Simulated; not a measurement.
# AlH4+ (singlet): PBE, r2SCAN, PBE0, B3LYP, wB97M-V, B2PLYP, RPA-PBE over displaced geometries, cc-pVTZ

Aim: run AlH4+ (singlet) with these functionals over displaced geometries, and hold them against the top wave-function level at the same points.

The runs use an electronic-structure code, Gaussian basis; cc-pVTZ, all electrons in the functionals, frozen cores in the correlation of double hybrids and RPA.

Plan: PBE, r2SCAN, PBE0, B3LYP, wB97M-V, B2PLYP, RPA-PBE, at charge 1, singlet; displaced geometry v1; displaced geometry v2.

12 further runs of the same task are left out: 3 for a known fault of the program, 3 that didn't finish, 6 set aside as unsound or not needed.

## (1) What is computed

The geometry is a PBE0/def2-TZVP stationary point (not a proven minimum).

5 atoms, charge 1, spin multiplicity 1.

Atoms are counted from 1 here; the program's logs count them from 0.

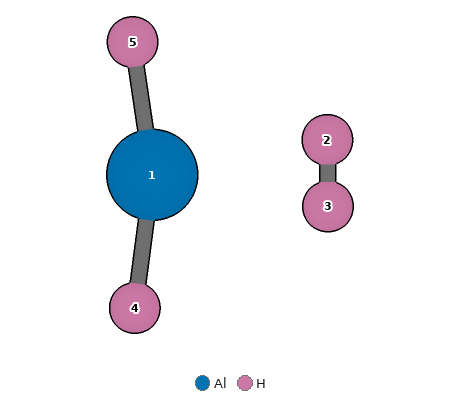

The structure; aluminium blue, hydrogen pink; atoms are numbered from 1 in the order of the file.

Coordinates:

```xyz
5

Al    0.0000    0.0000   -0.1186
H     0.0000   -0.3848    1.9224
H     0.0000    0.3848    1.9224
H     0.0000    1.5369   -0.3348
H     0.0000   -1.5369   -0.3348
```

No dispersion term is added; wB97M-V holds VV10 nonlocal correlation. B3LYP takes the VWN-RPA correlation.

The geometry shown and the zero of energy belong to the point charge 1, singlet. The yardstick, RCCSDT(Q), and other wave-function levels (R restricted, U unrestricted, valence and pair active spaces) come from earlier runs.

## (2) PBE, charge 1, singlet

in.yaml

```yaml
crystal:
  periodic: [false, false, false]
  atoms:
    - {symbol: Al, position_ang: [0.000000, 0.000000, -0.118619]}
    - {symbol: H, position_ang: [0.000000, -0.384792, 1.922431]}
    - {symbol: H, position_ang: [0.000000, 0.384794, 1.922430]}
    - {symbol: H, position_ang: [0.000000, 1.536935, -0.334772]}
    - {symbol: H, position_ang: [0.000000, -1.536935, -0.334770]}
basis:
  gaussian: {orbitals: cc-pVTZ}
total_charge: 1
hamiltonian: {xc: {name: PBE}}
output: {orbitals: {seedname: orbitals}}
```

Started as:

```console
$ dft run in.yaml --threads 1 --pin off --events-out ev --progress --plain --max-ram 2393MiB
```

Output:

```text
Functional definition: PBE
  name "PBE"
  cite "Perdew, Burke & Ernzerhof, Phys. Rev. Lett. 77, 3865 (1996) doi:10.1103/PhysRevLett.77.3865"
  parent pbe
  parameter kappa = 0.804
  parameter beta = 0.06672455060314922
  exchange = pbe_x(kappa = kappa, mu = beta*pi^2/3)
  correlation = pbe_c(beta = beta)
513 factors; their error is unknown
mean field evaluation 1: about -6647.5836 eV, gradient 1.8e1 eV
mean field evaluation 2: about -6648.5287 eV, gradient 8.7e0 eV
mean field evaluation 4: about -6648.8457 eV, gradient 1.6e-1 eV
mean field evaluation 8: about -6648.8380 eV, gradient 2.0e-1 eV
mean field -6648.83809187 eV, -244.3402931320 hartree, gradient 7.9e-5 eV, S^2 0.000000; 0 other end points of the search recorded, 0 dependent functions left out
reference -6648.83813019 eV, -244.3402945400 hartree; 8, 8 occupied and 82, 82 virtual orbitals, 513 factors
Total energy: -6648.83813019 eV, -244.3402945400 hartree
```

Wall time 1.6 s (1 thread of Intel Xeon at 2.50GHz, shared host).

## (3) PBE, displaced geometry v1

in.yaml

```yaml
crystal:
  periodic: [false, false, false]
  atoms:
    - {symbol: Al, position_ang: [0.003490, -0.000127, -0.113278]}
    - {symbol: H, position_ang: [0.002657, -0.401063, 1.916619]}
    - {symbol: H, position_ang: [0.050621, 0.427833, 1.874005]}
    - {symbol: H, position_ang: [-0.052158, 1.517161, -0.353393]}
    - {symbol: H, position_ang: [-0.094539, -1.540530, -0.404884]}
basis:
  gaussian: {orbitals: cc-pVTZ}
total_charge: 1
hamiltonian: {xc: {name: PBE}}
output: {orbitals: {seedname: orbitals}}
```

The command is unchanged.

Output:

```text
Functional definition: PBE
  name "PBE"
  cite "Perdew, Burke & Ernzerhof, Phys. Rev. Lett. 77, 3865 (1996) doi:10.1103/PhysRevLett.77.3865"
  parent pbe
  parameter kappa = 0.804
  parameter beta = 0.06672455060314922
  exchange = pbe_x(kappa = kappa, mu = beta*pi^2/3)
  correlation = pbe_c(beta = beta)
513 factors; their error is unknown
mean field evaluation 1: about -6647.6010 eV, gradient 1.7e1 eV
mean field evaluation 2: about -6648.4822 eV, gradient 8.5e0 eV
mean field evaluation 4: about -6648.7886 eV, gradient 1.5e-1 eV
mean field evaluation 8: about -6648.7807 eV, gradient 2.2e-1 eV
mean field -6648.78080969 eV, -244.3381880506 hartree, gradient 5.2e-5 eV, S^2 0.000000; 0 other end points of the search recorded, 0 dependent functions left out
reference -6648.78084820 eV, -244.3381894659 hartree; 8, 8 occupied and 82, 82 virtual orbitals, 513 factors
Total energy: -6648.78084820 eV, -244.3381894659 hartree
```

It took 1.7 s on 1 thread of Intel Xeon at 2.50GHz, shared host.

From charge 1, singlet: +5.5 kJ/mol.

## (4) PBE, displaced geometry v2

in.yaml

```yaml
crystal:
  periodic: [false, false, false]
  atoms:
    - {symbol: Al, position_ang: [0.011911, 0.006287, -0.117169]}
    - {symbol: H, position_ang: [-0.152964, -0.370132, 1.935475]}
    - {symbol: H, position_ang: [-0.076343, 0.367030, 1.927294]}
    - {symbol: H, position_ang: [0.006763, 1.463903, -0.311693]}
    - {symbol: H, position_ang: [-0.096291, -1.629101, -0.414577]}
basis:
  gaussian: {orbitals: cc-pVTZ}
total_charge: 1
hamiltonian: {xc: {name: PBE}}
output: {orbitals: {seedname: orbitals}}
```

Same command.

Output:

```text
Functional definition: PBE
  name "PBE"
  cite "Perdew, Burke & Ernzerhof, Phys. Rev. Lett. 77, 3865 (1996) doi:10.1103/PhysRevLett.77.3865"
  parent pbe
  parameter kappa = 0.804
  parameter beta = 0.06672455060314922
  exchange = pbe_x(kappa = kappa, mu = beta*pi^2/3)
  correlation = pbe_c(beta = beta)
513 factors; their error is unknown
mean field evaluation 1: about -6647.4009 eV, gradient 1.8e1 eV
mean field evaluation 2: about -6648.3529 eV, gradient 9.0e0 eV
mean field evaluation 4: about -6648.6845 eV, gradient 1.9e-1 eV
mean field evaluation 8: about -6648.6766 eV, gradient 2.0e-1 eV
mean field -6648.67664877 eV, -244.3343602075 hartree, gradient 1.8e-5 eV, S^2 0.000000; 0 other end points of the search recorded, 0 dependent functions left out
reference -6648.67668728 eV, -244.3343616226 hartree; 8, 8 occupied and 82, 82 virtual orbitals, 513 factors
Total energy: -6648.67668728 eV, -244.3343616226 hartree
```

Run time: 1.6 s. Hardware: 1 thread of Intel Xeon at 2.50GHz, shared host.

From charge 1, singlet: +15.6 kJ/mol.

## (5) r2SCAN, charge 1, singlet

in.yaml

```yaml
crystal:
  periodic: [false, false, false]
  atoms:
    - {symbol: Al, position_ang: [0.000000, 0.000000, -0.118619]}
    - {symbol: H, position_ang: [0.000000, -0.384792, 1.922431]}
    - {symbol: H, position_ang: [0.000000, 0.384794, 1.922430]}
    - {symbol: H, position_ang: [0.000000, 1.536935, -0.334772]}
    - {symbol: H, position_ang: [0.000000, -1.536935, -0.334770]}
basis:
  gaussian: {orbitals: cc-pVTZ}
total_charge: 1
hamiltonian: {xc: {name: r2SCAN}}
```

Same command.

Output:

```text
Functional definition: r2SCAN
  name "r2SCAN"
  cite "Furness, Kaplan, Ning, Perdew & Sun, J. Phys. Chem. Lett. 11, 8208 (2020) doi:10.1021/acs.jpclett.0c02405"
  cite "Furness, Kaplan, Ning, Perdew & Sun, J. Phys. Chem. Lett. 11, 9248 (2020) doi:10.1021/acs.jpclett.0c03077"
  parent r2scan
  parameter k0 = 0.174
  parameter k1 = 0.065
  parameter a1 = 4.9479
  exchange = r2scan_x(k0 = k0, k1 = k1, a1 = a1)
  correlation = r2scan_c
513 factors; their error is unknown
mean field evaluation 1: about -6651.2805 eV, gradient 1.4e1 eV
mean field evaluation 2: about -6651.9279 eV, gradient 5.3e0 eV
mean field evaluation 4: about -6652.0403 eV, gradient 1.0e-1 eV
mean field evaluation 8: about -6652.0329 eV, gradient 2.0e-2 eV
mean field -6652.03295021 eV, -244.4577020105 hartree, gradient 5.4e-5 eV, S^2 0.000000; 0 other end points of the search recorded, 0 dependent functions left out
reference -6652.03296258 eV, -244.4577024650 hartree; 8, 8 occupied and 82, 82 virtual orbitals, 513 factors
Total energy: -6652.03296258 eV, -244.4577024650 hartree
```

Run time: 3 s. Hardware: 1 thread of Intel Xeon at 2.50GHz, shared host.

## (6) r2SCAN, displaced geometry v1

in.yaml

```yaml
crystal:
  periodic: [false, false, false]
  atoms:
    - {symbol: Al, position_ang: [0.003490, -0.000127, -0.113278]}
    - {symbol: H, position_ang: [0.002657, -0.401063, 1.916619]}
    - {symbol: H, position_ang: [0.050621, 0.427833, 1.874005]}
    - {symbol: H, position_ang: [-0.052158, 1.517161, -0.353393]}
    - {symbol: H, position_ang: [-0.094539, -1.540530, -0.404884]}
basis:
  gaussian: {orbitals: cc-pVTZ}
total_charge: 1
hamiltonian: {xc: {name: r2SCAN}}
```

The command is unchanged.

Output:

```text
Functional definition: r2SCAN
  name "r2SCAN"
  cite "Furness, Kaplan, Ning, Perdew & Sun, J. Phys. Chem. Lett. 11, 8208 (2020) doi:10.1021/acs.jpclett.0c02405"
  cite "Furness, Kaplan, Ning, Perdew & Sun, J. Phys. Chem. Lett. 11, 9248 (2020) doi:10.1021/acs.jpclett.0c03077"
  parent r2scan
  parameter k0 = 0.174
  parameter k1 = 0.065
  parameter a1 = 4.9479
  exchange = r2scan_x(k0 = k0, k1 = k1, a1 = a1)
  correlation = r2scan_c
513 factors; their error is unknown
mean field evaluation 1: about -6651.2611 eV, gradient 1.4e1 eV
mean field evaluation 2: about -6651.8620 eV, gradient 5.1e0 eV
mean field evaluation 4: about -6651.9700 eV, gradient 1.0e-1 eV
mean field evaluation 8: about -6651.9617 eV, gradient 2.2e-2 eV
mean field -6651.96171403 eV, -244.4550841290 hartree, gradient 4.1e-5 eV, S^2 0.000000; 0 other end points of the search recorded, 0 dependent functions left out
reference -6651.96172642 eV, -244.4550845845 hartree; 8, 8 occupied and 82, 82 virtual orbitals, 513 factors
Total energy: -6651.96172642 eV, -244.4550845845 hartree
```

Run time: 2.9 s. Hardware: 1 thread of Intel Xeon at 2.50GHz, shared host.

From charge 1, singlet: +6.9 kJ/mol.

## (7) r2SCAN, displaced geometry v2

in.yaml

```yaml
crystal:
  periodic: [false, false, false]
  atoms:
    - {symbol: Al, position_ang: [0.011911, 0.006287, -0.117169]}
    - {symbol: H, position_ang: [-0.152964, -0.370132, 1.935475]}
    - {symbol: H, position_ang: [-0.076343, 0.367030, 1.927294]}
    - {symbol: H, position_ang: [0.006763, 1.463903, -0.311693]}
    - {symbol: H, position_ang: [-0.096291, -1.629101, -0.414577]}
basis:
  gaussian: {orbitals: cc-pVTZ}
total_charge: 1
hamiltonian: {xc: {name: r2SCAN}}
```

Same command.

Output:

```text
Functional definition: r2SCAN
  name "r2SCAN"
  cite "Furness, Kaplan, Ning, Perdew & Sun, J. Phys. Chem. Lett. 11, 8208 (2020) doi:10.1021/acs.jpclett.0c02405"
  cite "Furness, Kaplan, Ning, Perdew & Sun, J. Phys. Chem. Lett. 11, 9248 (2020) doi:10.1021/acs.jpclett.0c03077"
  parent r2scan
  parameter k0 = 0.174
  parameter k1 = 0.065
  parameter a1 = 4.9479
  exchange = r2scan_x(k0 = k0, k1 = k1, a1 = a1)
  correlation = r2scan_c
513 factors; their error is unknown
mean field evaluation 1: about -6651.1047 eV, gradient 1.5e1 eV
mean field evaluation 2: about -6651.7603 eV, gradient 5.5e0 eV
mean field evaluation 4: about -6651.8795 eV, gradient 1.1e-1 eV
mean field evaluation 8: about -6651.8718 eV, gradient 2.0e-2 eV
mean field -6651.87176010 eV, -244.4517783830 hartree, gradient 2.2e-5 eV, S^2 0.000000; 0 other end points of the search recorded, 0 dependent functions left out
reference -6651.87177254 eV, -244.4517788401 hartree; 8, 8 occupied and 82, 82 virtual orbitals, 513 factors
Total energy: -6651.87177254 eV, -244.4517788401 hartree
```

Run time: 3.8 s. Hardware: 1 thread of Intel Xeon at 2.50GHz, shared host.

From charge 1, singlet: +15.6 kJ/mol.

## (8) PBE0, charge 1, singlet

in.yaml

```yaml
crystal:
  periodic: [false, false, false]
  atoms:
    - {symbol: Al, position_ang: [0.000000, 0.000000, -0.118619]}
    - {symbol: H, position_ang: [0.000000, -0.384792, 1.922431]}
    - {symbol: H, position_ang: [0.000000, 0.384794, 1.922430]}
    - {symbol: H, position_ang: [0.000000, 1.536935, -0.334772]}
    - {symbol: H, position_ang: [0.000000, -1.536935, -0.334770]}
basis:
  gaussian: {orbitals: cc-pVTZ}
total_charge: 1
hamiltonian: {xc: {name: PBE0}}
output: {orbitals: {seedname: orbitals}}
```

The command is unchanged.

Output:

```text
Functional definition: PBE0
  name "PBE0"
  cite "Adamo & Barone, J. Chem. Phys. 110, 6158 (1999) doi:10.1063/1.478522"
  cite "Perdew, Burke & Ernzerhof, Phys. Rev. Lett. 77, 3865 (1996) doi:10.1103/PhysRevLett.77.3865"
  parent pbe
  parameter a = 0.25
  parameter kappa = 0.804
  parameter beta = 0.06672455060314922
  exchange = (1 - a)*pbe_x(kappa = kappa, mu = beta*pi^2/3) + a*exact_x
  correlation = pbe_c(beta = beta)
525 factors; their error is unknown
mean field evaluation 1: about -6649.1481 eV, gradient 1.2e1 eV
mean field evaluation 2: about -6649.5659 eV, gradient 2.9e0 eV
mean field evaluation 4: about -6649.5964 eV, gradient 6.7e-2 eV
mean field evaluation 8: about -6649.6131 eV, gradient 2.6e-4 eV
mean field -6649.61308322 eV, -244.3687735388 hartree, gradient 1.5e-5 eV, S^2 0.000000; 0 other end points of the search recorded, 0 dependent functions left out
reference -6649.61311206 eV, -244.3687745987 hartree; 8, 8 occupied and 82, 82 virtual orbitals, 525 factors
Total energy: -6649.61311206 eV, -244.3687745987 hartree
```

Wall time 1.8 s (1 thread of Intel Xeon at 2.50GHz, shared host).

## (9) PBE0, displaced geometry v1

in.yaml

```yaml
crystal:
  periodic: [false, false, false]
  atoms:
    - {symbol: Al, position_ang: [0.003490, -0.000127, -0.113278]}
    - {symbol: H, position_ang: [0.002657, -0.401063, 1.916619]}
    - {symbol: H, position_ang: [0.050621, 0.427833, 1.874005]}
    - {symbol: H, position_ang: [-0.052158, 1.517161, -0.353393]}
    - {symbol: H, position_ang: [-0.094539, -1.540530, -0.404884]}
basis:
  gaussian: {orbitals: cc-pVTZ}
total_charge: 1
hamiltonian: {xc: {name: PBE0}}
output: {orbitals: {seedname: orbitals}}
```

The command is unchanged.

Output:

```text
Functional definition: PBE0
  name "PBE0"
  cite "Adamo & Barone, J. Chem. Phys. 110, 6158 (1999) doi:10.1063/1.478522"
  cite "Perdew, Burke & Ernzerhof, Phys. Rev. Lett. 77, 3865 (1996) doi:10.1103/PhysRevLett.77.3865"
  parent pbe
  parameter a = 0.25
  parameter kappa = 0.804
  parameter beta = 0.06672455060314922
  exchange = (1 - a)*pbe_x(kappa = kappa, mu = beta*pi^2/3) + a*exact_x
  correlation = pbe_c(beta = beta)
525 factors; their error is unknown
mean field evaluation 1: about -6649.1114 eV, gradient 1.1e1 eV
mean field evaluation 2: about -6649.4994 eV, gradient 2.8e0 eV
mean field evaluation 4: about -6649.5286 eV, gradient 6.7e-2 eV
mean field evaluation 8: about -6649.5451 eV, gradient 2.3e-4 eV
mean field -6649.54512256 eV, -244.3662760303 hartree, gradient 2.9e-5 eV, S^2 0.000000; 0 other end points of the search recorded, 0 dependent functions left out
reference -6649.54515147 eV, -244.3662770931 hartree; 8, 8 occupied and 82, 82 virtual orbitals, 525 factors
Total energy: -6649.54515147 eV, -244.3662770931 hartree
```

Wall time 1.9 s (1 thread of Intel Xeon at 2.50GHz, shared host).

From charge 1, singlet: +6.6 kJ/mol.

## (10) PBE0, displaced geometry v2

in.yaml

```yaml
crystal:
  periodic: [false, false, false]
  atoms:
    - {symbol: Al, position_ang: [0.011911, 0.006287, -0.117169]}
    - {symbol: H, position_ang: [-0.152964, -0.370132, 1.935475]}
    - {symbol: H, position_ang: [-0.076343, 0.367030, 1.927294]}
    - {symbol: H, position_ang: [0.006763, 1.463903, -0.311693]}
    - {symbol: H, position_ang: [-0.096291, -1.629101, -0.414577]}
basis:
  gaussian: {orbitals: cc-pVTZ}
total_charge: 1
hamiltonian: {xc: {name: PBE0}}
output: {orbitals: {seedname: orbitals}}
```

The command is unchanged.

Output:

```text
Functional definition: PBE0
  name "PBE0"
  cite "Adamo & Barone, J. Chem. Phys. 110, 6158 (1999) doi:10.1063/1.478522"
  cite "Perdew, Burke & Ernzerhof, Phys. Rev. Lett. 77, 3865 (1996) doi:10.1103/PhysRevLett.77.3865"
  parent pbe
  parameter a = 0.25
  parameter kappa = 0.804
  parameter beta = 0.06672455060314922
  exchange = (1 - a)*pbe_x(kappa = kappa, mu = beta*pi^2/3) + a*exact_x
  correlation = pbe_c(beta = beta)
525 factors; their error is unknown
mean field evaluation 1: about -6648.9747 eV, gradient 1.2e1 eV
mean field evaluation 2: about -6649.4000 eV, gradient 3.0e0 eV
mean field evaluation 4: about -6649.4324 eV, gradient 7.0e-2 eV
mean field evaluation 8: about -6649.4489 eV, gradient 5.4e-4 eV
mean field -6649.44887103 eV, -244.3627388520 hartree, gradient 5.5e-5 eV, S^2 0.000000; 0 other end points of the search recorded, 0 dependent functions left out
reference -6649.44890001 eV, -244.3627399169 hartree; 8, 8 occupied and 82, 82 virtual orbitals, 525 factors
Total energy: -6649.44890001 eV, -244.3627399169 hartree
```

Wall time 1.9 s (1 thread of Intel Xeon at 2.50GHz, shared host).

From charge 1, singlet: +15.8 kJ/mol.

Orbitals, density, ELF and potential are computed afterwards from the orbital file.

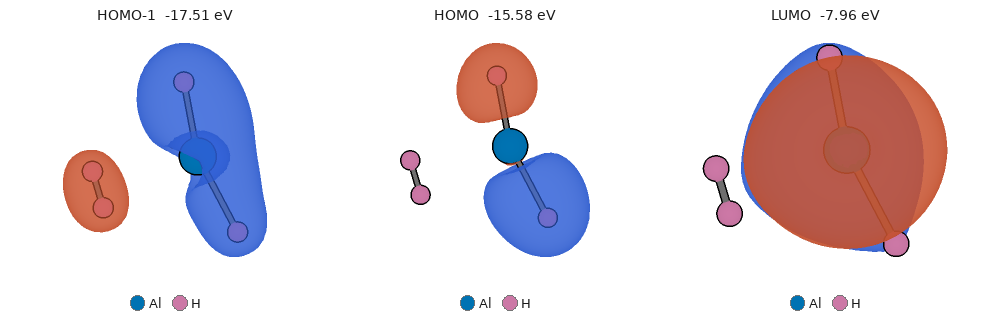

Frontier orbitals at PBE0/cc-pVTZ; each surface holds 70 % of the orbital's density, blue and red mark the sign.

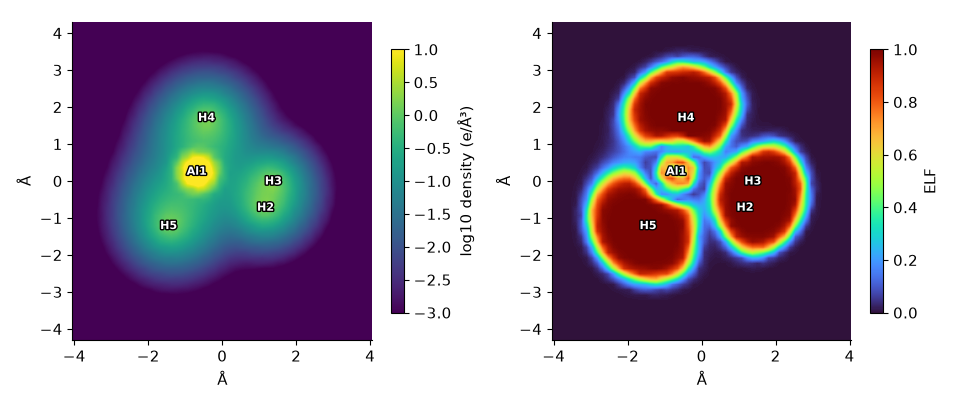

Density (left) and ELF (right) in a plane through or near 5 of the atoms.

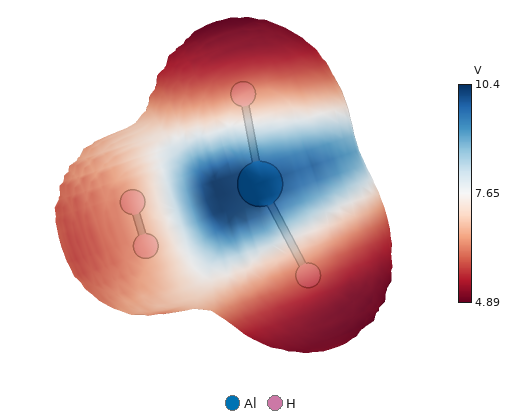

Electrostatic potential on the surface of density 0.002 e/bohr³; red is low, blue high. It runs from 4.89 to 10.40 V.

## (11) B3LYP, charge 1, singlet

in.yaml

```yaml
crystal:
  periodic: [false, false, false]
  atoms:
    - {symbol: Al, position_ang: [0.000000, 0.000000, -0.118619]}
    - {symbol: H, position_ang: [0.000000, -0.384792, 1.922431]}
    - {symbol: H, position_ang: [0.000000, 0.384794, 1.922430]}
    - {symbol: H, position_ang: [0.000000, 1.536935, -0.334772]}
    - {symbol: H, position_ang: [0.000000, -1.536935, -0.334770]}
basis:
  gaussian: {orbitals: cc-pVTZ}
total_charge: 1
hamiltonian: {xc: {name: B3LYP}}
```

Launched as before.

Output:

```text
Functional definition: B3LYP
  name "B3LYP"
  cite "Stephens, Devlin, Chabalowski & Frisch, J. Phys. Chem. 98, 11623 (1994) doi:10.1021/j100096a001"
  cite "Becke, Phys. Rev. A 38, 3098 (1988) doi:10.1103/PhysRevA.38.3098"
  cite "Lee, Yang & Parr, Phys. Rev. B 37, 785 (1988) doi:10.1103/PhysRevB.37.785"
  cite "Vosko, Wilk & Nusair, Can. J. Phys. 58, 1200 (1980) doi:10.1139/p80-159"
  parameter a0 = 0.2
  parameter ax = 0.72
  parameter ac = 0.81
  exchange = (1 - a0 - ax)*slater_x + ax*b88_x + a0*exact_x
  correlation = (1 - ac)*vwn_rpa_c + ac*lyp_c
525 factors; their error is unknown
mean field evaluation 1: about -6653.0897 eV, gradient 1.4e1 eV
mean field evaluation 2: about -6653.7082 eV, gradient 4.4e0 eV
mean field evaluation 4: about -6653.7801 eV, gradient 7.8e-2 eV
mean field evaluation 8: about -6653.7918 eV, gradient 2.3e-4 eV
mean field -6653.79179728 eV, -244.5223384481 hartree, gradient 2.2e-5 eV, S^2 0.000000; 0 other end points of the search recorded, 0 dependent functions left out
reference -6653.79201245 eV, -244.5223463554 hartree; 8, 8 occupied and 82, 82 virtual orbitals, 525 factors
Total energy: -6653.79201245 eV, -244.5223463554 hartree
```

Wall time 2 s (1 thread of Intel Xeon at 2.50GHz, shared host).

## (12) B3LYP, displaced geometry v1

in.yaml

```yaml
crystal:
  periodic: [false, false, false]
  atoms:
    - {symbol: Al, position_ang: [0.003490, -0.000127, -0.113278]}
    - {symbol: H, position_ang: [0.002657, -0.401063, 1.916619]}
    - {symbol: H, position_ang: [0.050621, 0.427833, 1.874005]}
    - {symbol: H, position_ang: [-0.052158, 1.517161, -0.353393]}
    - {symbol: H, position_ang: [-0.094539, -1.540530, -0.404884]}
basis:
  gaussian: {orbitals: cc-pVTZ}
total_charge: 1
hamiltonian: {xc: {name: B3LYP}}
```

Launched as before.

Output:

```text
Functional definition: B3LYP
  name "B3LYP"
  cite "Stephens, Devlin, Chabalowski & Frisch, J. Phys. Chem. 98, 11623 (1994) doi:10.1021/j100096a001"
  cite "Becke, Phys. Rev. A 38, 3098 (1988) doi:10.1103/PhysRevA.38.3098"
  cite "Lee, Yang & Parr, Phys. Rev. B 37, 785 (1988) doi:10.1103/PhysRevB.37.785"
  cite "Vosko, Wilk & Nusair, Can. J. Phys. 58, 1200 (1980) doi:10.1139/p80-159"
  parameter a0 = 0.2
  parameter ax = 0.72
  parameter ac = 0.81
  exchange = (1 - a0 - ax)*slater_x + ax*b88_x + a0*exact_x
  correlation = (1 - ac)*vwn_rpa_c + ac*lyp_c
525 factors; their error is unknown
mean field evaluation 1: about -6653.0543 eV, gradient 1.3e1 eV
mean field evaluation 2: about -6653.6305 eV, gradient 4.2e0 eV
mean field evaluation 4: about -6653.6995 eV, gradient 7.8e-2 eV
mean field evaluation 8: about -6653.7109 eV, gradient 3.7e-4 eV
mean field -6653.71087773 eV, -244.5193647094 hartree, gradient 6.2e-5 eV, S^2 0.000000; 0 other end points of the search recorded, 0 dependent functions left out
reference -6653.71109397 eV, -244.5193726561 hartree; 8, 8 occupied and 82, 82 virtual orbitals, 525 factors
Total energy: -6653.71109397 eV, -244.5193726561 hartree
```

Wall time 1.9 s (1 thread of Intel Xeon at 2.50GHz, shared host).

From charge 1, singlet: +7.8 kJ/mol.

## (13) B3LYP, displaced geometry v2

in.yaml

```yaml
crystal:
  periodic: [false, false, false]
  atoms:
    - {symbol: Al, position_ang: [0.011911, 0.006287, -0.117169]}
    - {symbol: H, position_ang: [-0.152964, -0.370132, 1.935475]}
    - {symbol: H, position_ang: [-0.076343, 0.367030, 1.927294]}
    - {symbol: H, position_ang: [0.006763, 1.463903, -0.311693]}
    - {symbol: H, position_ang: [-0.096291, -1.629101, -0.414577]}
basis:
  gaussian: {orbitals: cc-pVTZ}
total_charge: 1
hamiltonian: {xc: {name: B3LYP}}
```

The command is unchanged.

Output:

```text
Functional definition: B3LYP
  name "B3LYP"
  cite "Stephens, Devlin, Chabalowski & Frisch, J. Phys. Chem. 98, 11623 (1994) doi:10.1021/j100096a001"
  cite "Becke, Phys. Rev. A 38, 3098 (1988) doi:10.1103/PhysRevA.38.3098"
  cite "Lee, Yang & Parr, Phys. Rev. B 37, 785 (1988) doi:10.1103/PhysRevB.37.785"
  cite "Vosko, Wilk & Nusair, Can. J. Phys. 58, 1200 (1980) doi:10.1139/p80-159"
  parameter a0 = 0.2
  parameter ax = 0.72
  parameter ac = 0.81
  exchange = (1 - a0 - ax)*slater_x + ax*b88_x + a0*exact_x
  correlation = (1 - ac)*vwn_rpa_c + ac*lyp_c
525 factors; their error is unknown
mean field evaluation 1: about -6652.9181 eV, gradient 1.4e1 eV
mean field evaluation 2: about -6653.5463 eV, gradient 4.5e0 eV
mean field evaluation 4: about -6653.6221 eV, gradient 8.3e-2 eV
mean field evaluation 8: about -6653.6336 eV, gradient 5.3e-4 eV
mean field -6653.63358324 eV, -244.5165241892 hartree, gradient 8.7e-5 eV, S^2 0.000000; 0 other end points of the search recorded, 0 dependent functions left out
reference -6653.63379925 eV, -244.5165321275 hartree; 8, 8 occupied and 82, 82 virtual orbitals, 525 factors
Total energy: -6653.63379925 eV, -244.5165321275 hartree
```

Run time: 1.9 s. Hardware: 1 thread of Intel Xeon at 2.50GHz, shared host.

From charge 1, singlet: +15.3 kJ/mol.

(Continued in part 2 of 2.)
